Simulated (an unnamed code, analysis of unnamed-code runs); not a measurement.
# The substitutional impurity Be_B in BP (F-43m) at charge −1

How does the lattice of BP (F-43m) respond to Be_B at charge −1, and which states lie at the filling edge? The model is a cell of 64 host atoms with 1 B taken out and 1 Be put in.

Calculated with the unnamed code; plane-wave PAW DFT, r2SCAN; relaxation and single points of a defect supercell at fixed charge in a uniform background.

## (1) The starting structure

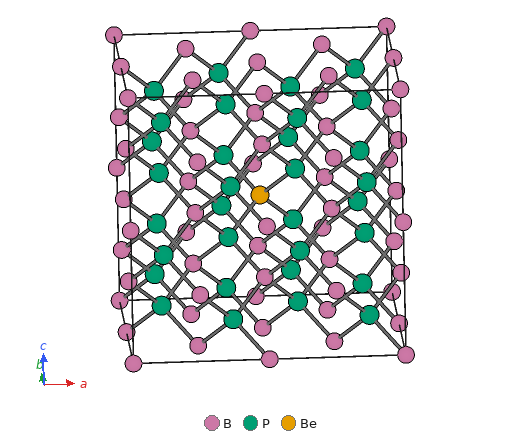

The cell as given, slightly off an axis (boron pink, phosphorus teal, beryllium orange). Bonds to atoms that aren't drawn are left out. Some periodic images of atoms are drawn too.

The cell holds 64 atoms: 31 B, 32 P and 1 Be. Its edges and angles: a = 9.073 Å, b = 9.073 Å, c = 9.073 Å, α = 90.0°, β = 90.0°, γ = 90.0°. It derives from BP (space group F-43m). Nearest the centre at fractional (0.500, 0.500, 0.500): Be57 at 0.00 Å, P8 at 1.96 Å, P46 at 1.96 Å, P31 at 1.96 Å, P53 at 1.96 Å, B58 at 3.21 Å, B60 at 3.21 Å, B59 at 3.21 Å. The cell carries charge −1.

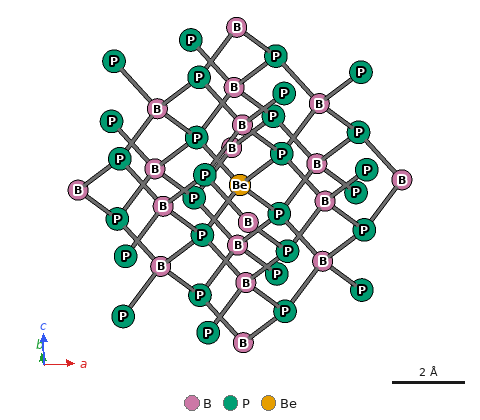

The atoms within 5 Å of the centre.

Screening for the image-charge correction: ε∞ = 9.30, ε0 = 9.45, computed on the host (DFPT, PBEsol, on the LDA cell), and a cell off the functional's own equilibrium shifts the ionic part.

The cell's shortest repeat is 9.1 Å.

## (2) Relaxation, r2SCAN

Random displacements of about 0.05 Å break the site symmetry at the start, so that the relaxation can reach a distorted minimum if there is one. Forces are taken at the zone centre alone. The cell holds 1 electron more than the neutral one, with a uniform background that keeps it neutral on the whole.

File qm1.relax_smeared/input.yaml:

```yaml
crystal:
  lattice:
    - [9.07280782, 0.0, 0.0]
    - [0.0, 0.0, -9.07280782]
    - [0.0, 9.07280782, 0.0]
  atoms:
    - { symbol: B, position: [0.0, 0.0, 0.0] }
    - { symbol: B, position: [0.0, 0.25, 0.25] }
    - { symbol: B, position: [0.25, 0.0, 0.25] }
    - { symbol: B, position: [0.25, 0.25, 0.0] }
    - { symbol: P, position: [0.125, 0.125, 0.375] }
    - { symbol: P, position: [0.125, 0.375, 0.125] }
    - { symbol: P, position: [0.375, 0.125, 0.125] }
    - { symbol: P, position: [0.375, 0.375, 0.375] }
    - { symbol: B, position: [0.0, 0.0, 0.5] }
    - { symbol: B, position: [0.0, 0.25, 0.75] }
    - { symbol: B, position: [0.25, 0.0, 0.75] }
    - { symbol: B, position: [0.25, 0.25, 0.5] }
    - { symbol: P, position: [0.125, 0.125, 0.875] }
    - { symbol: P, position: [0.125, 0.375, 0.625] }
    - { symbol: P, position: [0.375, 0.125, 0.625] }
    - { symbol: P, position: [0.375, 0.375, 0.875] }
    - { symbol: B, position: [0.0, 0.5, 0.0] }
    - { symbol: B, position: [0.0, 0.75, 0.25] }
    - { symbol: B, position: [0.25, 0.5, 0.25] }
    - { symbol: B, position: [0.25, 0.75, 0.0] }
    - { symbol: P, position: [0.125, 0.625, 0.375] }
    - { symbol: P, position: [0.125, 0.875, 0.125] }
    - { symbol: P, position: [0.375, 0.625, 0.125] }
    - { symbol: P, position: [0.375, 0.875, 0.375] }
    - { symbol: B, position: [0.0, 0.5, 0.5] }
    - { symbol: B, position: [0.0, 0.75, 0.75] }
    - { symbol: B, position: [0.25, 0.5, 0.75] }
    - { symbol: B, position: [0.25, 0.75, 0.5] }
    - { symbol: P, position: [0.125, 0.625, 0.875] }
    - { symbol: P, position: [0.125, 0.875, 0.625] }
    - { symbol: P, position: [0.375, 0.625, 0.625] }
    - { symbol: P, position: [0.375, 0.875, 0.875] }
    - { symbol: B, position: [0.5, 0.0, 0.0] }
    - { symbol: B, position: [0.5, 0.25, 0.25] }
    - { symbol: B, position: [0.75, 0.0, 0.25] }
    - { symbol: B, position: [0.75, 0.25, 0.0] }
    - { symbol: P, position: [0.625, 0.125, 0.375] }
    - { symbol: P, position: [0.625, 0.375, 0.125] }
    - { symbol: P, position: [0.875, 0.125, 0.125] }
    - { symbol: P, position: [0.875, 0.375, 0.375] }
    - { symbol: B, position: [0.5, 0.0, 0.5] }
    - { symbol: B, position: [0.5, 0.25, 0.75] }
    - { symbol: B, position: [0.75, 0.0, 0.75] }
    - { symbol: B, position: [0.75, 0.25, 0.5] }
    - { symbol: P, position: [0.625, 0.125, 0.875] }
    - { symbol: P, position: [0.625, 0.375, 0.625] }
    - { symbol: P, position: [0.875, 0.125, 0.625] }
    - { symbol: P, position: [0.875, 0.375, 0.875] }
    - { symbol: B, position: [0.5, 0.5, 0.0] }
    - { symbol: B, position: [0.5, 0.75, 0.25] }
    - { symbol: B, position: [0.75, 0.5, 0.25] }
    - { symbol: B, position: [0.75, 0.75, 0.0] }
    - { symbol: P, position: [0.625, 0.625, 0.375] }
    - { symbol: P, position: [0.625, 0.875, 0.125] }
    - { symbol: P, position: [0.875, 0.625, 0.125] }
    - { symbol: P, position: [0.875, 0.875, 0.375] }
    - { symbol: Be, position: [0.5, 0.5, 0.5] }
    - { symbol: B, position: [0.5, 0.75, 0.75] }
    - { symbol: B, position: [0.75, 0.5, 0.75] }
    - { symbol: B, position: [0.75, 0.75, 0.5] }
    - { symbol: P, position: [0.625, 0.625, 0.875] }
    - { symbol: P, position: [0.625, 0.875, 0.625] }
    - { symbol: P, position: [0.875, 0.625, 0.625] }
    - { symbol: P, position: [0.875, 0.875, 0.875] }
  host:
    repeats: [2, 2, 2]
    atoms:
      - { symbol: B, position: [0.0, 0.0, 0.0] }
      - { symbol: B, position: [0.0, 0.5, 0.5] }
      # ... 6 more atoms of the perfect host
total_charge: -1
basis:
  ecutwfc: 500
  xc_grid: 2
hamiltonian:
  xc: r2scan
kpoints:
  mp_grid: { grid: [1, 1, 1] }
scf:
  occupations: { method: fermi_dirac, width: 0.01 }
  max_iter: 80
output:
  forces: true
  charged_corrections:
    epsilon: 9.3
    static_epsilon: 9.45
    defect_position: [0.5, 0.5, 0.5]
relax:
  f_tol: 0.01
  max_steps: 80
  random_displacement: { amplitude: 0.05, seed: 5043 }
checkpoint:
  write: "../qm1.relax_smeared.run"
  compress: false
  write_wavefunctions: true
  write_every: 100000
```

Launch:

```
$ dft run input.yaml --threads 4 --pin off --max-ram 7536MiB --backend cpu --events-out ev --progress --plain --runs-dir out
```

Numbers of over 12 decimals in the logs are rounded to 6 here.

The program printed:

```text
[... repeated set-up lines and file paths are left out, and long positions are rounded to six places ...]
Engine: dft, aarch64-unknown-linux-gnu
Pseudopotentials: kind: paw
Pseudopotential: B, paw, valence charge 3, recommended cutoff 500 eV (meta_gga), B.paw
Pseudopotential: P, paw, valence charge 5, recommended cutoff 500 eV (meta_gga), P.paw
Pseudopotential: Be, paw, valence charge 2, recommended cutoff 500 eV (meta_gga), Be.paw
Functional definition: r2SCAN
  parameter k0 = 0.174
  parameter k1 = 0.065
  parameter a1 = 4.9479
  exchange = r2scan_x(k0 = k0, k1 = k1, a1 = a1)
  correlation = r2scan_c
Crystal: 64 atoms, lattice volume = 746.836 Å³
Basis set: ecut = 500 eV, 18949 PW (Γ), exchange–correlation on 144×144×144 points (8 copies of the dense FFT grid, shifted against one another)
Bands: 192, of which v1, the nominal top of the filled ones, is band 128 counted from 1 (127 counted from 0)
Symmetry: 1 space group operations
k-points: 1
Non-local potential: B, projectors of the file, l = 0: 2, l = 1: 2, l = 2: 1
Non-local potential: P, projectors of the file, l = 0: 2, l = 1: 2, l = 2: 2
Non-local potential: Be, projectors of the file, l = 0: 2, l = 1: 2, l = 2: 1
PAW form: soft (Blöchl's): semilocal exchange-correlation on the pseudo side does not see the compensation charge
PAW frozen core: B, regenerated for the run's functional (the file was generated under x = pbe(κ = 0.804, μ = 0.219515), c = pbe(β = 0.066725))
PAW frozen core: P, regenerated for the run's functional (the file was generated under x = pbe(κ = 0.804, μ = 0.219515), c = pbe(β = 0.066725))
PAW frozen core: Be, regenerated for the run's functional (the file was generated under x = pbe(κ = 0.804, μ = 0.219515), c = pbe(β = 0.066725))
PAW one-centre angular grid: B, 302 points (default); XC on 160 Gauss nodes
PAW one-centre angular grid: P, 302 points (default); XC on 160 Gauss nodes
PAW one-centre angular grid: Be, 302 points (default); XC on 255 of its mesh's 2635 points in the sphere
Initial density: superposition of atomic densities (neutral atoms scaled as one to the charged cell's electrons: chi_scale 0, normalization atom), corrected by the library's trained network
Initial wavefunctions: pseudopotential atomic-orbital guess
Functional: x = r2scan, c = r2scan; τ floored in thin density (d = 2e-4 eV/Å³)
SCF iter   1: F=—  HF=-29249.891254 eV  |F-HF|=—  |Δ(HF+E_count)|=         —  Δρ=5.72e-3  dr2=1.52e-1  dr2_τ=4.56e0  ethr=1.77e-3  ⟨swp⟩=7.0  Hψ=977  notcnv=0  defer=26
preconditioner: auto → Resta (q_TF=auto, 2.282 Å⁻¹)  ε∞=4.6  [insulator: Δε(μ)=1.109 eV  Ē_g=11.386 eV  σ=0.010 eV  W_gap=1.00  n_scr=146 (ndim 8)  ℏωp=21.7 eV  f_vac=0.000  D(μ)=0.00/eV (n_scr^D=0)  ε∞_Penn≈4.6]
SCF iter   2: F=—  HF=-29251.191710 eV  |F-HF|=—  |Δ(HF+E_count)|=    1.30e0  Δρ=4.02e-3  dr2=6.27e-2  dr2_τ=1.23e-3  ethr=5.94e-5  ⟨swp⟩=3.0  Hψ=357  notcnv=0  defer=60
SCF iter   3: F=—  HF=-29251.201991 eV  |F-HF|=—  |Δ(HF+E_count)|=   1.03e-2  Δρ=6.31e-4  dr2=2.90e-3  dr2_τ=9.58e-4  ethr=2.45e-5  ⟨swp⟩=3.0  Hψ=264  notcnv=0  defer=60
SCF iter   4: F=—  HF=-29251.202024 eV  |F-HF|=—  |Δ(HF+E_count)|=   3.28e-5  Δρ=2.65e-4  dr2=3.30e-4  dr2_τ=3.47e-5  ethr=1.13e-6  ⟨swp⟩=2.0  Hψ=225  notcnv=0  defer=60
SCF iter   5: F=—  HF=-29251.202651 eV  |F-HF|=—  |Δ(HF+E_count)|=   6.28e-4  Δρ=3.48e-5  dr2=1.12e-5  dr2_τ=7.92e-7  ethr=1.29e-7  ⟨swp⟩=2.0  Hψ=243  notcnv=0  defer=60
SCF iter   6: F=-29251.202655 eV  HF=-29251.202655 eV  |F-HF|=4.36e-8  |Δ(HF+E_count)|=   3.69e-6  Δρ=1.17e-5  dr2=9.50e-7  dr2_τ=1.06e-7  ethr=9.77e-10  ⟨swp⟩=5.0  Hψ=583  notcnv=0
SCF 1 converged in 6 iterations: F = -29251.202655 eV  dr2 = 9.50e-7
  greatest PAW one-centre occupation: 0.777 electrons in one spin orbital (limit 2), on the P atom at site 52 (counted from 0), in its partial waves of l = 0
relax step   1: F+E_penalty+E_count = -29251.20265507 eV  Δ(F+E_penalty+E_count) = +0.000e0 eV  max|allowed force component| = 2.552e0 eV/Å  Δτ_max = 0.0000 Å  (6 SCF iters, dr2 threshold 2.50e-6 eV, accepted)
[... the SCF cycles and remarks between the steps are left out from here to the last step ...]
relax step   2: F+E_penalty+E_count = -29252.81539180 eV  Δ(F+E_penalty+E_count) = -1.613e0 eV  max|allowed force component| = 1.198e0 eV/Å  Δτ_max = 0.0796 Å  (5 SCF iters, dr2 threshold 1.00e-4 eV, accepted)
relax step   3: F+E_penalty+E_count = -29253.23543082 eV  Δ(F+E_penalty+E_count) = -4.200e-1 eV  max|allowed force component| = 3.018e-2 eV/Å  Δτ_max = 0.0471 Å  (5 SCF iters, dr2 threshold 8.97e-5 eV, accepted)
relax step   4: F+E_penalty+E_count = -29253.23543133 eV  Δ(F+E_penalty+E_count) = -5.127e-7 eV  max|allowed force component| = 3.032e-2 eV/Å  Δτ_max = 0.0000 Å  (3 SCF iters, accepted)
SCF iter   1: F=—  HF=-29253.235518 eV  |F-HF|=—  |Δ(HF+E_count)|=         —  Δρ=2.41e-4  dr2=3.93e-4  dr2_τ=1.66e-4  ethr=2.18e-6  ⟨swp⟩=6.0  Hψ=540  notcnv=0  defer=58
SCF iter   2: F=—  HF=-29253.235576 eV  |F-HF|=—  |Δ(HF+E_count)|=   5.77e-5  Δρ=1.30e-4  dr2=9.14e-5  dr2_τ=8.70e-7  ethr=1.53e-7  ⟨swp⟩=3.0  Hψ=310  notcnv=0  defer=58
SCF iter   3: F=—  HF=-29253.236139 eV  |F-HF|=—  |Δ(HF+E_count)|=   5.64e-4  Δρ=1.87e-5  dr2=1.55e-6  dr2_τ=8.09e-8  ethr=3.57e-8  ⟨swp⟩=2.0  Hψ=221  notcnv=0  defer=58
SCF iter   4: F=-29253.236140 eV  HF=-29253.236140 eV  |F-HF|=1.94e-8  |Δ(HF+E_count)|=   5.65e-7  Δρ=3.08e-6  dr2=5.31e-8  dr2_τ=2.13e-9  ethr=3.91e-11  ⟨swp⟩=6.0  Hψ=672  notcnv=0
SCF 5 converged in 4 iterations: F = -29253.236140 eV  dr2 = 5.31e-8
relax step   5: F+E_penalty+E_count = -29253.23614002 eV  Δ(F+E_penalty+E_count) = -7.087e-4 eV  max|allowed force component| = 1.077e-3 eV/Å  Δτ_max = 0.0027 Å  (4 SCF iters, accepted)
NSCF: frozen V_eff on 1 k-points
the band table was solved once a step of the walk had ended and its energy, with any forces and stress, was formed, with the checks that follow a solve (1084 applications of the Hamiltonian). They found nothing against the state; [...]
iter 1 solved again at ethr=2.07e-11 eV; its pass at ethr=3.10e-3 eV (dr2=5.31e-8 eV) is discarded
SCF iter   1: F=—  HF=-29253.236140 eV  |F-HF|=—  |Δ(HF+E_count)|=         —  Δρ=3.08e-6  dr2=5.31e-8  dr2_τ=2.13e-9  ethr=2.07e-11  ⟨swp⟩=1.0  Hψ=534  notcnv=0
SCF iter   2: F=-29253.236140 eV  HF=-29253.236140 eV  |F-HF|=1.14e-8  |Δ(HF+E_count)|=   1.63e-8  Δρ=1.90e-6  dr2=1.83e-8  dr2_τ=2.97e-10  ethr=2.07e-11  ⟨swp⟩=3.0  Hψ=434  notcnv=0
SCF 6 converged in 2 iterations: F = -29253.236140 eV  dr2 = 1.83e-8
NSCF: frozen V_eff on 1 k-points
the band table was solved once a step of the walk had ended and its energy, with any forces and stress, was formed, with the checks that follow a solve (745 applications of the Hamiltonian). They found nothing against the state; [...]
SCF converged after 2 iterations
Free energy (F): -29253.236140 eV
Harris-Foulkes:  -29253.236140 eV  (|F-HF|=1.14e-8)
Internal energy: -29253.236140 eV  (E = F + TS)
E sigma→0 (E₀):  -29253.236140 eV
Fermi energy:    10.057302 eV
--- Per-component energies (eV) ---
  E_band       = 633.206498
  E_kinetic    = 3914.327304
  E_local      = -2171.187544  (includes V_loc(G=0)·N_el)
  E_nonlocal   = 1408.879351
  E_hartree    = 564.454997
  E_xc         = -2920.337821
  E_vxc        = -3465.360552  (∫ρ·V_xc dr)
  E_paw        = -20969.726841  (= ΣΔE_a)
  E_vpaw       = -340.085418  (= ΣTr[D̂ρ^β])
  E_aug_tail   = -0.000032  (compensation charges beyond the density's cutoff)
  E_vtau       = 157.723297  (kinetic-family band-sum trace: ∫τ·v_τ [+ j·A + Jᵃ·Aᵃ] dr)
  E_ewald      = -9076.154874
  E_core_change = -3.490680  (= ΣΔE_core)
  E_smearing   = -0.000000  (= −TS)
  E_closure    = 0.000000  (closes the sum)
  E_deformation_potential = -16.261894  (in the stress; not in F)
  Σ components = -29253.236140   (vs F -29253.236140, Δ=0.00e0)
--- Forces (eV/Å), atoms counted from 1 ---
  atom   1  B      0.00027013     0.00006896     0.00039278
  atom   2  B      0.00061357    -0.00049321    -0.00045053
  [... 5 atoms left out ...]
  atom   8  P     -0.00042879    -0.00002274    -0.00010005
  [... 3 atoms left out ...]
  atom  12  B     -0.00030626     0.00006351     0.00012461
  [... 6 atoms left out ...]
  atom  19  B      0.00072498     0.00060995     0.00017737
  [... 7 atoms left out ...]
  atom  27  B      0.00074182    -0.00033822    -0.00056310
  [... 3 atoms left out ...]
  atom  31  P     -0.00027148    -0.00025696     0.00035594
  [... 10 atoms left out ...]
  atom  42  B     -0.00062413     0.00002160    -0.00080933
  [... 1 atom left out ...]
  atom  44  B     -0.00107850     0.00021329    -0.00060842
  [... 1 atom left out ...]
  atom  46  P      0.00041618    -0.00021251     0.00006907
  [... 6 atoms left out ...]
  atom  53  P     -0.00017714    -0.00032729    -0.00052292
  [... 3 atoms left out ...]
  atom  57  Be     0.00037559     0.00007556     0.00009489
  [... 7 atoms left out ...]
  max |Σ_I F_I| component: 1.19e-3 eV/Å
--- Charged-cell corrections in eV (Makov–Payne, q = -1.000 e, ε = 9.450) ---
  F (periodic)     = -29253.236140  (uncorrected; the corrections below are reported, never added to it)
  E_corr1          = +0.238261  (monopole, q²α_M/2εL)
  F Makov-Payne    = -29252.997879  (F + E_corr1; no measured alignment; for a localised charge, not one spread in a band: unchecked)
  no potential alignment in this run, which stands beside a crystal: run the host's input off dft write-host-input, and read the two finished runs by dft place-levels (neither reads a slab, a wire or a sheet, whose cell leaves a vacuum)
--- Band table (eV) ---
  k-point 0: bands = ["-7.0439", "-5.5522", "-5.5522", "-5.4968", [... 184 left out ...] "16.1668", "16.1668", "16.1668", "16.3903"]
--- Relaxed structure (5 steps of the walk, 5 accepted, 0 SCFs on fresh bases) ---
  F+E_penalty+E_count = -29253.23614002 eV   max|allowed force component| = 1.077e-3 eV/Å
  atoms:
    - { symbol: B, position: [-0.000152, 0.000313, 0.000164] }
    - { symbol: B, position: [-0.000272, 0.250422, 0.250284] }
    [... 5 atoms left out ...]
    - { symbol: P, position: [0.370017, 0.370478, 0.370322] }
    [... 3 atoms left out ...]
    - { symbol: B, position: [0.248135, 0.248591, 0.498752] }
    [... 6 atoms left out ...]
    - { symbol: B, position: [0.248119, 0.498898, 0.248434] }
    [... 7 atoms left out ...]
    - { symbol: B, position: [0.248125, 0.501718, 0.751891] }
    [... 3 atoms left out ...]
    - { symbol: P, position: [0.370012, 0.630150, 0.630004] }
    [... 10 atoms left out ...]
    - { symbol: B, position: [0.501269, 0.248574, 0.751892] }
    [... 1 atom left out ...]
    - { symbol: B, position: [0.751577, 0.248585, 0.501575] }
    [... 1 atom left out ...]
    - { symbol: P, position: [0.629680, 0.370470, 0.629999] }
    [... 6 atoms left out ...]
    - { symbol: P, position: [0.629689, 0.630145, 0.370335] }
    [... 3 atoms left out ...]
    - { symbol: Be, position: [0.499844, 0.500312, 0.500166] }
    [... 7 atoms left out ...]
```

It took 29 s on 4 threads of Arm Neoverse V2, shared host; peak memory 1.1 GiB.

Step by step:

```csv
step,energy less that of the first step (eV),largest force component (eV/Å)
1,0.0000,2.5518
2,-1.6127,1.1978
3,-2.0328,0.0302
4,-2.0328,0.0303
5,-2.0335,0.0011
```

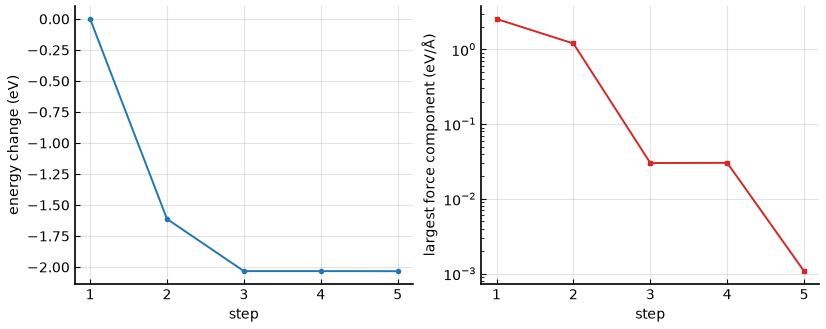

Energy and largest force along the relaxation.

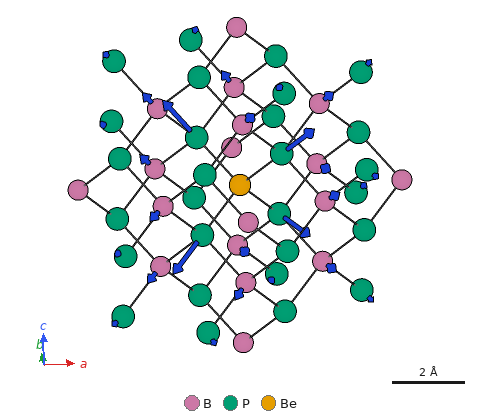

Displacements in the relaxation from the typed sites near the centre, exaggerated, the mean shift taken out; the longest in the cell stands for 0.08 Å.

The atoms that moved most (Å, from the sites as typed, ahead of the random displacement, the mean shift of all atoms taken out):

```
atom      dx      dy      dz  length
 P31  -0.044   0.044  -0.044   0.076
  P8  -0.044  -0.044   0.044   0.076
 P46   0.044   0.044   0.044   0.076
 P53   0.044  -0.044  -0.044   0.076
 B42   0.013   0.016   0.016   0.026
 B60   0.016  -0.013  -0.016   0.026
 B19  -0.016  -0.016   0.013   0.026
 B44   0.016   0.013   0.016   0.026
```

The largest force component ends at 0.0011 eV/Å, within the tolerance of 0.01 eV/Å. The energy fell by 2.03 eV, counted from the randomly displaced start.

Neighbours of Be57 at the end:

```
atom  distance (Å)
  P8         2.040
 P31         2.040
 P53         2.040
 P46         2.040
 B12         3.230
 B59         3.230
 B28         3.230
 B58         3.230
 B27         3.230
 B50         3.230
 B51         3.230
 B34         3.230
 B19         3.230
 B44         3.230
 B42         3.230
 B60         3.230
```

[end of part 1 of 2]

[Logs are printed without paths, hosts, clocks, repeated set-up lines and the standing remarks that a program may print on its own settings, such as how far it seeks lower states.]

[Hosts, paths, dates, database ids (printed as entryN), source tags and the programs' standing remarks are cut or masked in the printed files.]

[A defect's name tells the site on which it was built; relaxed atoms can leave that site.]

[For some hosts the program warned that the k-mesh of the response run may be too coarse for force constants and the static dielectric constant; such warnings are not shown here.]
